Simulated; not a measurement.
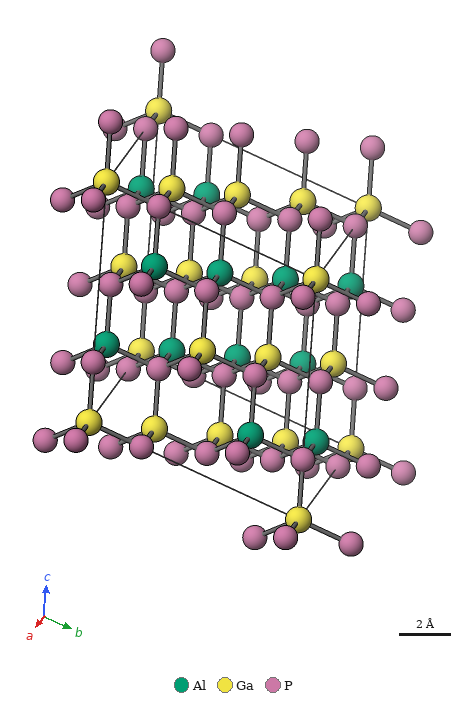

The structure as given in the input (ball-and-stick view of the cell of the calculation, seen slightly off an axis; bonded neighbours outside the cell are drawn too). Near neighbours in the crystal (not all of them lie inside the picture): Al has 4 P at 2.38 Å; Ga has 4 P at 2.39 Å; P has 2 Al at 2.38 Å and 2 Ga at 2.39 Å.

**Run report: AlGaP2, single-point calculation**

- system: AlGaP2 (32 atoms in the cell)
- method: DFT, PBE, plane waves, PAW, no spin polarisation

The structure derives from a Materials Project entry.

Input:
```yaml
crystal:
  lattice:
    - [0.0, 7.792150286, 5.5019999376]
    - [0.0, -7.792150286, 5.5019999376]
    - [7.792150286, 0.0, -5.5019999376]
  atoms:
    - { symbol: Al, position: [0.75, 0.0, 0.25] }
    - { symbol: Al, position: [0.5, 0.25, 0.25] }
    - { symbol: Al, position: [0.0, 0.75, 0.25] }
    - { symbol: Al, position: [0.25, 0.5, 0.25] }
    - { symbol: Al, position: [0.5, 0.75, 0.75] }
    - { symbol: Al, position: [0.75, 0.5, 0.75] }
    - { symbol: Al, position: [0.25, 0.0, 0.75] }
    - { symbol: Al, position: [0.0, 0.25, 0.75] }
    - { symbol: Ga, position: [0.75, 0.25, 0.0] }
    - { symbol: Ga, position: [0.5, 0.5, 0.0] }
    - { symbol: Ga, position: [0.0, 0.0, 0.0] }
    - { symbol: Ga, position: [0.25, 0.75, 0.0] }
    - { symbol: Ga, position: [0.5, 0.0, 0.5] }
    - { symbol: Ga, position: [0.75, 0.75, 0.5] }
    - { symbol: Ga, position: [0.25, 0.25, 0.5] }
    - { symbol: Ga, position: [0.0, 0.5, 0.5] }
    - { symbol: P, position: [0.7505782774, 0.0005782774, 0.5] }
    - { symbol: P, position: [0.5005782774, 0.2505782774, 0.5] }
    - { symbol: P, position: [0.0005782774, 0.7505782774, 0.5] }
    - { symbol: P, position: [0.2505782774, 0.5005782774, 0.5] }
    - { symbol: P, position: [0.5005782774, 0.7505782774, 0.0] }
    - { symbol: P, position: [0.7505782774, 0.5005782774, 0.0] }
    - { symbol: P, position: [0.2505782774, 0.0005782774, 0.0] }
    - { symbol: P, position: [0.0005782774, 0.2505782774, 0.0] }
    - { symbol: P, position: [0.7494217226, 0.2494217226, 0.25] }
    - { symbol: P, position: [0.4994217226, 0.4994217226, 0.25] }
    - { symbol: P, position: [0.9994217226, 0.9994217226, 0.25] }
    - { symbol: P, position: [0.2494217226, 0.7494217226, 0.25] }
    - { symbol: P, position: [0.4994217226, 0.9994217226, 0.75] }
    - { symbol: P, position: [0.7494217226, 0.7494217226, 0.75] }
    - { symbol: P, position: [0.2494217226, 0.2494217226, 0.75] }
    - { symbol: P, position: [0.9994217226, 0.4994217226, 0.75] }
basis:
  ecutwfc: 420
  xc_grid: 2
kpoints:
  mp_grid: { grid: [3, 3, 3], shift: [0.0, 0.0, 0.0] }
hamiltonian:
  xc: pbe
scf:
  occupations: { method: gaussian, width: 0.01 }
  lower_state_search: standard
  algorithm: direct_min
output:
  forces: true
  eigenvalues: true
  stress: true
```

Command:
```bash
dft run input.yaml --threads 4 --pin off --max-ram 10240MiB --backend cpu --events-out ev --progress --plain --runs-dir out
```

What the program printed:
```
Engine: dft, x86_64-unknown-linux-gnu
Pseudopotentials: kind: paw
Pseudopotential: Al, paw, valence charge 3, recommended cutoff 420 eV (normal), Al.paw
Pseudopotential: Ga, paw, valence charge 13, recommended cutoff 420 eV (normal), Ga.paw
Pseudopotential: P, paw, valence charge 5, recommended cutoff 420 eV (normal), P.paw
Functional definition: PBE
  parameter kappa = 0.804
  parameter beta = 0.06672455060314922
  exchange = pbe_x(kappa = kappa, mu = beta*pi^2/3)
  correlation = pbe_c(beta = beta)
Crystal: 32 atoms, lattice volume = 668.137 Å³
Basis set: ecut = 420 eV, 13067 PW (Γ), exchange–correlation on 128×128×128 points (8 copies of the dense FFT grid, shifted against one another)
Bands: 136, of which v1, the nominal top of the filled ones, is band 104 counted from 1 (103 counted from 0)
Symmetry: 64 space group operations
Space group: P-4m2 (ITA 115), of the structure as read, at distance tolerance 8.7e-5 Å
k-points: 6 of 27 (time reversal used)
Non-local potential: Al, projectors of the file, l = 0: 2, l = 1: 2, l = 2: 1
Non-local potential: Ga, projectors of the file, l = 0: 2, l = 1: 2, l = 2: 3, l = 3: 1
Non-local potential: P, projectors of the file, l = 0: 2, l = 1: 2, l = 2: 2
PAW form: soft (Blöchl's): semilocal exchange-correlation on the pseudo side does not see the compensation charge
PAW one-centre angular grid: Al, 110 points (default); XC on 64 Gauss nodes
PAW one-centre angular grid: Ga, 590 points (default); XC on 64 Gauss nodes
PAW one-centre angular grid: P, 110 points (default); XC on 64 Gauss nodes
Initial density: superposition of atomic densities (neutral atoms: chi_scale 0, normalization atom), corrected by the library's trained network
Initial wavefunctions: pseudopotential atomic-orbital guess
Functional: x = pbe(κ = 0.804, μ = 0.2195149727645171), c = pbe(β = 0.06672455060314922)
SCF iter   1: F=—  HF=-46671.925052 eV  |F-HF|=—  |Δ(HF+E_count)|=         —  Δρ=1.50e-3  dr2=2.36e-2  ethr=1.77e-3  ⟨swp⟩=14.2  Hψ=4393  notcnv=0
preconditioner: auto → Resta (q_TF=auto, 2.246 Å⁻¹)  ε∞=3.9  [insulator: Δε(μ)=1.651 eV  Ē_g=12.134 eV  σ=0.010 eV  W_gap=1.00  n_scr=134 (ndim 8)  ℏωp=20.7 eV  f_vac=0.000  D(μ)=0.00/eV (n_scr^D=0)  ε∞_Penn≈3.9]
SCF iter   2: F=—  HF=-46671.935938 eV  |F-HF|=—  |Δ(HF+E_count)|=   1.09e-2  Δρ=7.69e-4  dr2=6.32e-3  ethr=1.14e-5  ⟨swp⟩=9.8  Hψ=3064  notcnv=0  defer=16
iter 3 solved again at ethr=9.83e-8 eV; its pass at ethr=3.04e-6 eV (dr2=2.04e-4 eV) is discarded
SCF iter   3: F=—  HF=-46671.933790 eV  |F-HF|=—  |Δ(HF+E_count)|=   2.15e-3  Δρ=1.45e-4  dr2=2.31e-4  ethr=9.83e-8  ⟨swp⟩=6.2  Hψ=3943  notcnv=0  defer=6
SCF iter   4: F=—  HF=-46671.933697 eV  |F-HF|=—  |Δ(HF+E_count)|=   9.35e-5  Δρ=1.31e-5  dr2=2.00e-6  ethr=9.83e-8  ⟨swp⟩=3.0  Hψ=1462  notcnv=0  defer=6
SCF iter   5: F=—  HF=-46671.933698 eV  |F-HF|=—  |Δ(HF+E_count)|=   1.16e-6  Δρ=3.95e-6  dr2=2.79e-7  ethr=9.61e-10  ⟨swp⟩=5.0  Hψ=2661  notcnv=0  defer=2
SCF iter   6: F=-46671.933698 eV  HF=-46671.933698 eV  |F-HF|=4.54e-8  |Δ(HF+E_count)|=   1.04e-7  Δρ=2.34e-6  dr2=3.00e-8  ethr=1.34e-10  ⟨swp⟩=4.0  Hψ=1965  notcnv=0
SCF 1 converged in 6 iterations: F = -46671.933698 eV  dr2 = 3.00e-8
  Residual-converged pass: ⟨swp⟩=3.0  Hψ=1696  notcnv=0  max |occ|·‖R‖ = 5.9e-6 eV (tolerance 6.7e-6 eV)  dr2=3.25e-8  dr2_onsite=2.05e-8  max |Δocc| = 0.0e0
  greatest PAW one-centre occupation: 0.994 electrons in one spin orbital (limit 2), on the Ga atom at site 15 (counted from 0), in its partial waves of l = 2
SCF converged after 6 iterations
Stability not checked: this state was not tested for a lower state beside it, because a direct minimisation reached the state, and no test of it is asked (direct_minimisation; see scf.lower_state_search)
Free energy (F): -46671.933698 eV
Harris-Foulkes:  -46671.933698 eV  (|F-HF|=4.54e-8)
Internal energy: -46671.933698 eV  (E = F + TS)
E sigma→0 (E₀):  -46671.933698 eV
Fermi energy:    6.576475 eV
--- Per-component energies (eV) ---
  E_band       = -545.039144
  E_kinetic    = 2227.697123
  E_local      = -20794.284389  (includes V_loc(G=0)·N_el)
  E_nonlocal   = 4027.517589
  E_hartree    = 9553.082110
  E_xc         = -1851.988484
  E_vxc        = -1664.108980  (∫ρ·V_xc dr)
  E_paw        = -28764.784807  (= ΣΔE_a)
  E_vpaw       = -3447.994402  (= ΣTr[D̂ρ^β])
  E_aug_tail   = -0.000790  (compensation charges beyond the density's cutoff)
  E_ewald      = -11069.172050
  E_smearing   = -0.000000  (= −TS)
  E_closure    = -0.000000  (closes the sum)
  Σ components = -46671.933698   (vs F -46671.933698, Δ=0.00e0)
--- Forces (eV/Å), atoms counted from 1 ---
  atom   1  Al     0.00000000     0.00000000     0.00000000
  atom   2  Al     0.00000000     0.00000000    -0.00000000
  atom   3  Al     0.00000000    -0.00000000     0.00000000
  atom   4  Al     0.00000000     0.00000000    -0.00000000
  atom   5  Al     0.00000000     0.00000000    -0.00000000
  atom   6  Al     0.00000000     0.00000000    -0.00000000
  atom   7  Al     0.00000000     0.00000000     0.00000000
  atom   8  Al     0.00000000    -0.00000000     0.00000000
  atom   9  Ga     0.00000000    -0.00000000    -0.00000000
  atom  10  Ga     0.00000000     0.00000000    -0.00000000
  atom  11  Ga     0.00000000     0.00000000    -0.00000000
  atom  12  Ga     0.00000000     0.00000000    -0.00000000
  atom  13  Ga     0.00000000    -0.00000000     0.00000000
  atom  14  Ga     0.00000000     0.00000000     0.00000000
  atom  15  Ga     0.00000000    -0.00000000     0.00000000
  atom  16  Ga     0.00000000     0.00000000     0.00000000
  atom  17  P     -0.00000000    -0.00000000     0.00229505
  atom  18  P     -0.00000000     0.00000000     0.00229505
  atom  19  P     -0.00000000     0.00000000     0.00229505
  atom  20  P     -0.00000000     0.00000000     0.00229505
  atom  21  P     -0.00000000     0.00000000     0.00229505
  atom  22  P     -0.00000000     0.00000000     0.00229505
  atom  23  P     -0.00000000     0.00000000     0.00229505
  atom  24  P     -0.00000000     0.00000000     0.00229505
  atom  25  P     -0.00000000     0.00000000    -0.00229505
  atom  26  P     -0.00000000    -0.00000000    -0.00229505
  atom  27  P     -0.00000000     0.00000000    -0.00229505
  atom  28  P     -0.00000000     0.00000000    -0.00229505
  atom  29  P     -0.00000000    -0.00000000    -0.00229505
  atom  30  P     -0.00000000     0.00000000    -0.00229505
  atom  31  P     -0.00000000    -0.00000000    -0.00229505
  atom  32  P     -0.00000000    -0.00000000    -0.00229505
  max |Σ_I F_I| component: 1.97e-17 eV/Å
--- Stress (GPa, compression-positive) ---
        0.014368      -0.000000       0.000000
       -0.000000       0.014368      -0.000000
       -0.000000       0.000000       0.038634
  P = ⅓ Tr σ = 0.0225 GPa (0.225 kbar)
--- Band table (eV; the first three rows and the last of 6) ---
  k-point 0: bands = ["-8.5926", "-8.5743", "-8.5743", "-8.5743", "-8.5743", "-8.5726", "-8.5726", "-8.5657", "-8.5657", "-8.5474", "-8.5474", "-8.5427", "-8.5427", "-8.5427", "-8.5427", "-8.5127", "-8.5127", "-8.5107", "-8.5107", "-8.5103", "-8.5103", "-8.5103", "-8.5103", "-8.4826", "-8.4694", "-8.4681", "-8.4551", "-8.4551", "-8.4551", "-8.4551", "-8.4539", "-8.4539", "-8.4539", "-8.4539", "-8.4532", "-8.4532", "-8.4528", "-8.4528", "-8.4462", "-8.4416", "-6.0704", "-4.5408", "-4.5408", "-4.5408", "-4.5408", "-4.5364", "-4.5364", "-4.2798", "-4.2798", "-4.2767", "-4.2767", "-4.2767", "-4.2767", "-3.5249", "-3.5249", "-3.5224", "-0.6658", "-0.1616", "0.3495", "0.5710", "0.5710", "0.6208", "0.6208", "0.6208", "0.6208", "1.2731", "1.2731", "1.2731", "1.2731", "1.3375", "1.3375", "2.7049", "2.7049", "2.7049", "2.7049", "2.7408", "2.7408", "2.7494", "2.7494", "2.7840", "2.7840", "2.7840", "2.7840", "3.4246", "3.4283", "3.4283", "3.4389", "3.4389", "3.4563", "4.7171", "4.7171", "4.7171", "4.7171", "4.7220", "4.7220", "4.7838", "4.7838", "4.8142", "4.8142", "4.8142", "4.8142", "5.6971", "5.7422", "5.7422", "7.4107", "7.4171", "7.4171", "7.4808", "7.5519", "8.4034", "8.4405", "8.9132", "8.9132", "8.9132", "8.9132", "9.0814", "9.0814", "9.2577", "9.2577", "9.4093", "9.4093", "9.4093", "9.4093", "9.9530", "9.9536", "9.9536", "11.4501", "11.4501", "11.5171", "11.5171", "11.5171", "11.5171", "11.6505", "11.6505", "11.6505", "11.6505"]
  k-point 1: bands = ["-8.5857", "-8.5823", "-8.5823", "-8.5748", "-8.5719", "-8.5719", "-8.5709", "-8.5674", "-8.5585", "-8.5526", "-8.5526", "-8.5475", "-8.5415", "-8.5338", "-8.5338", "-8.5232", "-8.5130", "-8.5130", "-8.5122", "-8.5112", "-8.5079", "-8.5023", "-8.5023", "-8.4919", "-8.4654", "-8.4646", "-8.4602", "-8.4602", "-8.4586", "-8.4586", "-8.4573", "-8.4570", "-8.4514", "-8.4503", "-8.4494", "-8.4494", "-8.4483", "-8.4483", "-8.4483", "-8.4445", "-5.8567", "-5.2567", "-4.8788", "-4.8788", "-4.5670", "-4.5670", "-4.3470", "-4.1256", "-4.0969", "-4.0969", "-3.9087", "-3.9087", "-3.8650", "-3.7568", "-3.7074", "-3.5110", "-0.1734", "-0.1274", "-0.1274", "-0.0585", "0.1738", "0.4291", "0.5768", "0.5768", "0.7474", "0.8409", "0.8409", "1.2423", "1.3772", "1.3772", "2.0957", "2.4512", "2.6172", "2.7522", "2.7522", "2.8907", "2.9033", "2.9039", "2.9039", "3.2363", "3.2568", "3.3926", "3.4484", "3.6041", "3.8185", "3.8185", "3.8909", "3.8909", "3.9570", "3.9903", "4.0003", "4.0910", "4.2300", "4.2300", "4.2751", "4.2751", "4.3068", "4.7348", "4.7348", "4.8426", "4.8426", "5.1793", "5.3445", "5.6620", "7.7939", "7.8637", "8.0498", "8.3326", "8.4021", "8.6964", "8.6964", "8.7975", "9.0037", "9.0037", "9.0557", "9.3169", "9.4033", "9.4230", "9.4230", "9.4373", "9.4926", "9.4926", "9.5377", "10.0152", "10.0343", "10.1560", "10.2538", "10.2538", "10.4158", "10.4158", "10.4370", "10.4370", "10.5350", "10.5350", "10.5691", "10.6191"]
  k-point 2: bands = ["-8.5899", "-8.5826", "-8.5741", "-8.5741", "-8.5732", "-8.5732", "-8.5688", "-8.5663", "-8.5633", "-8.5554", "-8.5459", "-8.5459", "-8.5435", "-8.5435", "-8.5286", "-8.5173", "-8.5146", "-8.5136", "-8.5109", "-8.5109", "-8.5107", "-8.5107", "-8.4991", "-8.4875", "-8.4672", "-8.4659", "-8.4615", "-8.4606", "-8.4544", "-8.4544", "-8.4536", "-8.4536", "-8.4535", "-8.4535", "-8.4531", "-8.4531", "-8.4500", "-8.4477", "-8.4472", "-8.4432", "-5.8591", "-5.2677", "-4.7461", "-4.7461", "-4.7452", "-4.7452", "-4.2505", "-4.2128", "-3.9806", "-3.9806", "-3.9803", "-3.9803", "-3.8132", "-3.7999", "-3.7052", "-3.5128", "-0.3877", "0.0255", "0.1185", "0.1185", "0.1307", "0.1307", "0.2673", "0.6297", "0.7706", "1.0341", "1.2034", "1.2034", "1.2187", "1.2187", "2.1002", "2.4270", "2.6185", "2.8323", "2.8323", "2.8394", "2.8394", "2.8937", "2.8960", "3.2340", "3.2460", "3.4092", "3.4195", "3.6178", "3.8482", "3.8482", "3.8530", "3.8530", "3.9667", "3.9942", "4.0042", "4.1093", "4.2465", "4.2465", "4.2603", "4.2603", "4.3062", "4.7789", "4.7789", "4.7852", "4.7852", "5.1979", "5.3535", "5.6549", "7.6904", "7.9645", "8.0621", "8.3607", "8.4735", "8.5843", "8.7993", "8.7993", "8.9083", "8.9083", "9.0913", "9.1501", "9.3906", "9.3906", "9.4337", "9.5411", "9.5411", "9.5655", "9.6892", "10.0008", "10.1574", "10.2478", "10.2875", "10.2875", "10.2880", "10.2880", "10.3350", "10.4573", "10.4573", "10.5160", "10.5160", "10.5229"]
  k-point 5: bands = ["-8.5929", "-8.5795", "-8.5764", "-8.5764", "-8.5710", "-8.5710", "-8.5684", "-8.5661", "-8.5649", "-8.5545", "-8.5462", "-8.5462", "-8.5432", "-8.5432", "-8.5285", "-8.5176", "-8.5141", "-8.5141", "-8.5112", "-8.5112", "-8.5104", "-8.5104", "-8.4990", "-8.4875", "-8.4669", "-8.4647", "-8.4619", "-8.4617", "-8.4554", "-8.4554", "-8.4541", "-8.4541", "-8.4534", "-8.4534", "-8.4517", "-8.4517", "-8.4512", "-8.4477", "-8.4461", "-8.4432", "-5.6458", "-5.2151", "-5.0554", "-5.0554", "-4.8726", "-4.5020", "-4.4395", "-4.4395", "-4.1746", "-4.1746", "-3.6403", "-3.6037", "-3.6037", "-3.5803", "-3.4783", "-3.4771", "-0.2809", "-0.2603", "-0.2603", "-0.0973", "0.0119", "0.1367", "0.1367", "0.3051", "0.3051", "0.6904", "1.4177", "1.8284", "2.2115", "2.2115", "2.2265", "2.3261", "2.3261", "2.3325", "2.5139", "2.7109", "2.7221", "2.8932", "2.8971", "3.3071", "3.3245", "3.3245", "3.3573", "3.8073", "3.8440", "3.8463", "3.8844", "3.9939", "3.9939", "4.0949", "4.2633", "4.2633", "4.3131", "4.3131", "4.4521", "4.5287", "4.5287", "4.6164", "4.7954", "4.7954", "4.8561", "4.8561", "4.9012", "4.9124", "7.7351", "7.9538", "7.9538", "8.5215", "8.6630", "8.7554", "8.7554", "8.8495", "8.8495", "8.8502", "8.9827", "9.1446", "9.1540", "9.4566", "9.5877", "9.5877", "9.6744", "9.8095", "9.8624", "9.9420", "9.9787", "10.0331", "10.0331", "10.1172", "10.2508", "10.2508", "10.5586", "10.5586", "10.5945", "10.5945", "10.8777", "10.8777"]
```

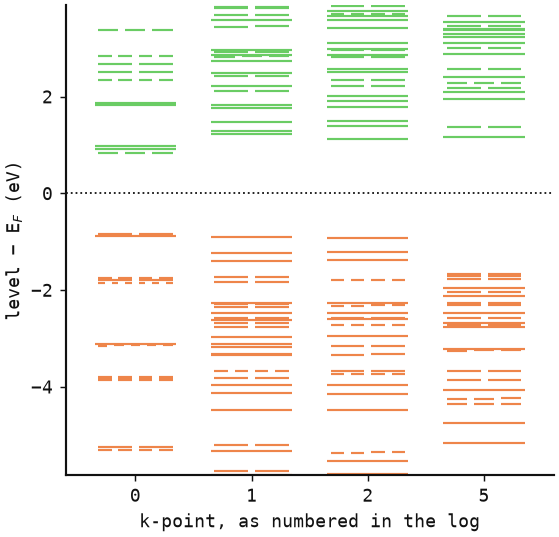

Kohn–Sham levels near the Fermi level (dotted) at the few k-points that the log prints; levels within 0.02 eV of each other stand side by side. Among these points the highest filled and lowest empty levels are 1.67 eV apart, which is the gap on the mesh.

Summary:

| quantity | value |
| --- | --- |
| outcome | converged |
| space group (tolerance 0.01 Å) | P-4m2 (115) |
| electrons treated | 208 |
| free energy | −46671.9337 eV |
| Fermi energy | 6.576 eV |
| gap on the k-point mesh | 1.67 eV |
| pressure | 0.02 GPa |
| largest force (length of the vector) | 0.002 eV/Å |
| hardware | 4 threads of Intel Xeon @ 2.50GHz (Skylake/Cascade Lake), 12 GiB of memory available, shared host |
| wall time | 50 s (CPU time 3.2 min) |
| peak memory | 2.7 GiB |

Remarks:

Settings chosen away from the usual ones: scf.lower_state_search set to standard; scf.algorithm set to direct_min.
